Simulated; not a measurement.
## Run report: Rh, single-point calculation

- system: Rh (I4/mmm, 2 atoms in the cell)
- method: DFT LDA, scalar-relativistic, plane waves, PAW, no spin polarisation

The structure derives from a Materials Project entry. It belongs to a series of runs on one base structure; here: band edges of the strained film's bulk. Figures and captions count atoms from 1; the log counts them from 0 in places.

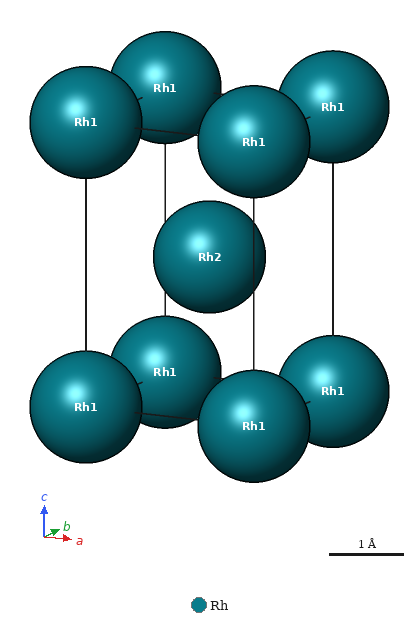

Fig. 1: The structure (spheres-only view of the reduced cell, seen slightly off an axis; atoms are numbered from 1 in the order of the input).

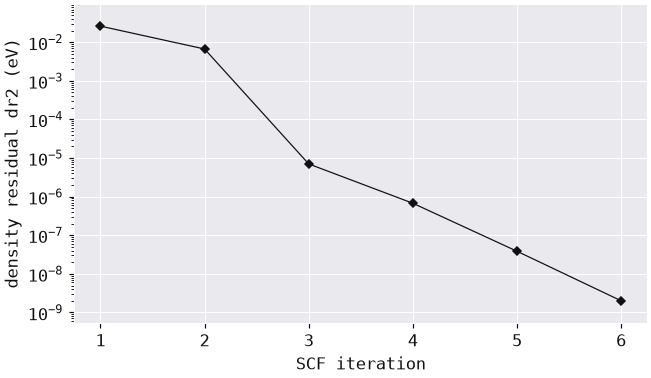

Fig. 2: Convergence of the self-consistent field: density residual dr2 against the SCF iteration. The residual falls at every step.

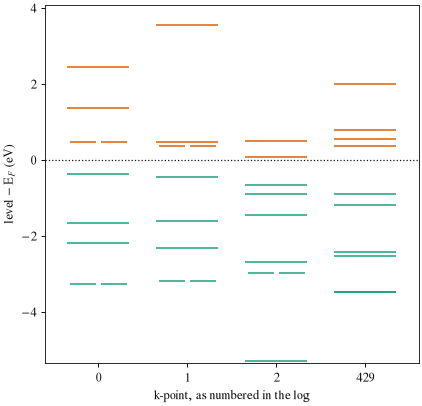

Fig. 3: Kohn–Sham levels near the Fermi level (dotted) at the few k-points that the log prints; levels within 0.02 eV of each other stand side by side. The system is metallic on the full mesh.

The input and output of the run follow.

### The input
```yaml
crystal:
  lattice:
    - [3.9749643228, 0.0, 8.7976e-06]
    - [0.0, 3.9749643228, 0.0]
    - [-1.9874782834, 0.0, 1.7771621757]
  atoms:
    - { symbol: Rh, position: [0.0, 0.0, 0.0] }
    - { symbol: Rh, position: [0.5, 0.5, 0.0] }
basis:
  ecutwfc: 420
kpoints:
  mp_grid: { grid: [9, 9, 19] }
hamiltonian:
  xc: lda
scf:
  occupations: { method: gaussian, width: 0.1 }
output:
  forces: true
  stress: true
  eigenvalues: true
```

Launched with:
```bash
dft run input.yaml --threads 4 --pin off --max-ram 8192MiB --backend cpu --events-out ev --progress --plain --runs-dir out
```

### Output
```
Warning: crystal.lattice misses the space group found at crystal.symmetry.tolerance 1.0e-5 in a digit that the deck types, which is why this is a warning: making the lattice exact moves one of its numbers by a whole unit of that number's last typed decimal, or more. The operation that it misses by the most changes a squared length by the fraction 8.79e-6. The run uses the lattice that is a stretch of the typed one, with no rotation, onto the one that keeps every operation to a double's rounding (on a very oblique basis the stretch itself rounds by more); the deck's lattice vector that moved farthest moved by 8.74e-6 Å. To run the lattice as typed, set crystal.symmetry.tolerance under 8.79e-6, the least fraction by which an operation that the lattice misses changes a squared length (the same key also sets how far an atom may lie from its image, so lowering it can lose operations that the atoms keep only within it), or set crystal.symmetry.detect: false (a key that needs symmetry detection or time reversal refuses this as the deck is read). crystal.lattice made exact, in Å and degrees: [[3.9749643228097353, 1.939722814845687e-21, 6.186505385891466e-8], [1.9397228148597057e-21, 3.9749643228, -6.3339824997258534e-27], [-1.987482189064111, -9.698623468770377e-22, 1.7771665435717041]]. Pasted over the deck's crystal.lattice, beside positions in fractional coordinates, it runs the same cell (given as lengths and angles, that cell in the form's own orientation, a rigid turn of the misfit's size from the one run here, for which a checkpoint.post_process_only pass over this run's state can be refused: where this run relaxes nothing, give such a pass this deck's own crystal.lattice, as typed; behind a relaxation, as crystal.lattice, the state's own cell, identity.cell in its checkpoint.json), and a matrix so pasted ends this notice, except on a very skew basis of the lattice, where the rounding of the pasted numbers themselves can read as a misfit: the cell is then moved again, and that move is told again. The lattice as run is in this notice's lattice.as_run_ang field (Run.prep()["deck_notices"] in Python, the deck_notice line of an events file, deck_notices of dft run --dry-run=json, or deck_notices in record.json in the deck's checkpoint.write directory).
Warning: crystal.symmetry: narrowed to the stabiliser of the k-point mesh — unitary ops 16 → 8; excluded 8 operations that carry a point of the 9×9×19 mesh (shift [0, 0, 0]) off the mesh (the run samples exactly the mesh kpoints.mp_grid names, as under crystal.symmetry.detect: false, and its converged state has the mesh's symmetry, not the crystal's; ε∞, the Born charges and the force constants of a linear response (`dielectric:` by the response, `phonons.method: dfpt`) are averaged over those of the crystal's operations that the state keeps within a tolerance, where `mesh_tensors`, `unaveraged_element` or `gamma_mean_max_change_ev_ang2` stands beside them; a row that `dielectric.field_direction` solves alone is averaged likewise, with nothing beside; a Γ-centred mesh of equal divisions is mapped onto itself by every operation and keeps the whole group, as does a half-shifted one under kpoints.further_shifts: images)
Engine: dft, aarch64-unknown-linux-gnu
Pseudopotentials: kind: paw
Pseudopotential: Rh, paw, valence charge 17, recommended cutoff 420 eV (normal), Rh.paw
Functional definition: SPW92
  exchange = slater_x
  correlation = pw_c
Crystal: 2 atoms, lattice volume = 28.080 Å³
Basis set: ecut = 420 eV, 535 PW (Γ)
Bands: 21, of which v1, the nominal top of the filled ones, is band 17 counted from 1 (16 counted from 0)
Symmetry: 8 space group operations
k-points: 430 of 1539
Non-local potential: Rh, projectors of the file, l = 0: 3, l = 1: 2, l = 2: 2, l = 3: 1
PAW form: soft (Blöchl's): semilocal exchange-correlation on the pseudo side does not see the compensation charge
PAW frozen core: Rh, regenerated for the run's functional, and the local potential with it (the file was generated under x = pbe(κ = 0.804, μ = 0.2195149727645171), c = pbe(β = 0.06672455060314922))
PAW one-centre angular grid: Rh, 590 points (default); XC on 64 Gauss nodes
Initial density: superposition of atomic densities (neutral atoms: chi_scale 0, normalization atom), corrected by the library's trained network
Initial wavefunctions: pseudopotential atomic-orbital guess
Functional: x = slater, c = lda
SCF iter   1: F=—  HF=-12557.066563 eV  |F-HF|=—  |Δ(HF+E_count)|=         —  Δρ=1.30e-2  dr2=2.62e-2  ethr=1.77e-3  ⟨swp⟩=4.8  Hψ=35023  notcnv=0
preconditioner: auto → none  [metal: Δε(μ)=0.005 eV  Ē_g=7.350 eV  σ=0.100 eV  W_gap=0.03  n_scr=6 (ndim 8)  ℏωp=29.7 eV  f_vac=0.000  D(μ)=2.76/eV (n_scr^D=36)  sad-step TF]
SCF iter   2: F=—  HF=-12557.062411 eV  |F-HF|=—  |Δ(HF+E_count)|=   4.15e-3  Δρ=6.64e-3  dr2=6.69e-3  ethr=7.72e-5  ⟨swp⟩=1.8  Hψ=15641  notcnv=0
SCF iter   3: F=—  HF=-12557.060011 eV  |F-HF|=—  |Δ(HF+E_count)|=   2.40e-3  Δρ=3.22e-4  dr2=7.05e-6  ethr=1.97e-5  ⟨swp⟩=2.0  Hψ=12638  notcnv=0
SCF iter   4: F=—  HF=-12557.060016 eV  |F-HF|=—  |Δ(HF+E_count)|=   5.50e-6  Δρ=9.68e-5  dr2=6.76e-7  ethr=2.07e-8  ⟨swp⟩=2.1  Hψ=14541  notcnv=0
iter 5 did not close the SCF: its close was put off for the readings that it lacked (scf_convergence_deferred on its scf_iter line)
SCF iter   5: F=-12557.060016 eV  HF=-12557.060016 eV  |F-HF|=1.78e-8  |Δ(HF+E_count)|=   1.33e-8  Δρ=2.22e-5  dr2=3.86e-8  ethr=1.99e-9  ⟨swp⟩=2.0  Hψ=16259  notcnv=0
SCF iter   6: F=-12557.060016 eV  HF=-12557.060016 eV  |F-HF|=1.05e-9  |Δ(HF+E_count)|=   9.31e-9  Δρ=3.60e-6  dr2=2.01e-9  ethr=1.13e-10  ⟨swp⟩=2.2  Hψ=31770  notcnv=0
the search or the solves at the SCF's close seem to have found levels that the self-consistency loop had missed (the run counts 1). By its estimate they hold under 1e-12 electrons; where the run keeps them, the occupations were computed again with them
SCF 1 converged in 6 iterations: F = -12557.060016 eV  dr2 = 2.01e-9
  greatest PAW one-centre occupation: 1.000 electrons in one spin orbital (limit 2), on the Rh atom at site 1 (counted from 0), in its partial waves of l = 0
SCF converged after 6 iterations
Free energy (F): -12557.060016 eV
Harris-Foulkes:  -12557.060016 eV  (|F-HF|=1.05e-9)
Internal energy: -12557.045713 eV  (E = F + TS)
E sigma→0 (E₀):  -12557.052864 eV
Entropy (-TS):   -0.014304 eV (-7.152 meV/atom)
Fermi energy:    21.444022 eV
--- Per-component energies (eV) ---
  E_band       = -197.245728
  E_kinetic    = 1145.436858
  E_local      = -3188.788601  (includes V_loc(G=0)·N_el)
  E_nonlocal   = 720.857832
  E_hartree    = 1114.436409
  E_xc         = -440.606702
  E_vxc        = -555.497324  (∫ρ·V_xc dr)
  E_paw        = -6927.686896  (= ΣΔE_a)
  E_vpaw       = -548.132075  (= ΣTr[D̂ρ^β])
  E_aug_tail   = 0.001533  (compensation charges beyond the density's cutoff)
  E_ewald      = -4981.941110
  E_core_change = 1.244964  (= ΣΔE_core)
  E_smearing   = -0.014304  (= −TS)
  E_closure    = 0.000000  (closes the sum)
  Σ components = -12557.060016   (vs F -12557.060016, Δ=0.00e0)
--- Forces (eV/Å), atoms counted from 1 ---
  atom   1  Rh     0.00000000    -0.00000000     0.00000000
  atom   2  Rh    -0.00000000    -0.00000000     0.00000000
  max |Σ_I F_I| component: 3.00e-29 eV/Å
--- Stress (GPa, compression-positive) ---
      -22.065408      -0.000000       0.000535
       -0.000000     -22.104408       0.000000
        0.000535       0.000000       0.024079
  P = ⅓ Tr σ = -14.7152 GPa (-147.152 kbar)
--- Band table (eV; the first three rows and the last of 430) ---
  k-point 0: bands = ["-57.1775", "-57.0510", "-25.4017", "-24.9664", "-24.8896", "-24.7510", "-24.7491", "-24.6856", "13.5699", "15.3433", "15.8158", "18.1838", "18.1848", "19.2461", "19.7918", "21.0832", "21.9166", "21.9245", "22.7999", "23.8911", "32.3904"]
  k-point 1: bands = ["-57.1729", "-57.0509", "-25.3881", "-24.9684", "-24.9039", "-24.7604", "-24.7586", "-24.7057", "13.7397", "15.4697", "15.8999", "18.2537", "18.2547", "19.1147", "19.8441", "21.0014", "21.8033", "21.8189", "21.9256", "24.9944", "32.3137"]
  k-point 2: bands = ["-57.1597", "-57.0507", "-25.3487", "-24.9734", "-24.9450", "-24.7876", "-24.7858", "-24.7629", "14.2292", "15.8244", "16.1528", "18.4639", "18.4648", "18.7503", "19.9973", "20.5332", "20.7708", "21.5315", "21.9283", "26.5774", "32.1016"]
  k-point 429: bands = ["-57.0795", "-57.0711", "-25.3798", "-25.3570", "-24.9096", "-24.8873", "-24.7913", "-24.7680", "15.6348", "15.7552", "17.9539", "17.9776", "18.9213", "19.0168", "20.2634", "20.5344", "21.8060", "21.9863", "22.2189", "23.4412", "30.6248"]
```

### Summary

```json
{"quantity": "outcome", "value": "converged"}
{"quantity": "space group (tolerance 0.01 Å)", "value": "I4/mmm (139)"}
{"quantity": "electrons treated", "value": "34"}
{"quantity": "free energy", "value": "−12557.0600 eV"}
{"quantity": "Fermi energy", "value": "21.444 eV"}
{"quantity": "gap on the k-point mesh", "value": "none (metallic)"}
{"quantity": "pressure", "value": "−14.72 GPa"}
{"quantity": "largest force (length of the vector)", "value": "under 0.001 eV/Å"}
{"quantity": "hardware", "value": "4 threads of Arm Neoverse V2, 24 GiB of memory available, shared host"}
{"quantity": "wall time", "value": "4.2 s (CPU time 16 s)"}
{"quantity": "peak memory", "value": "0.47 GiB"}
```

### Notes

The program warns: the structure was made exactly symmetric; the k-point mesh lowers the symmetry that the run can use.
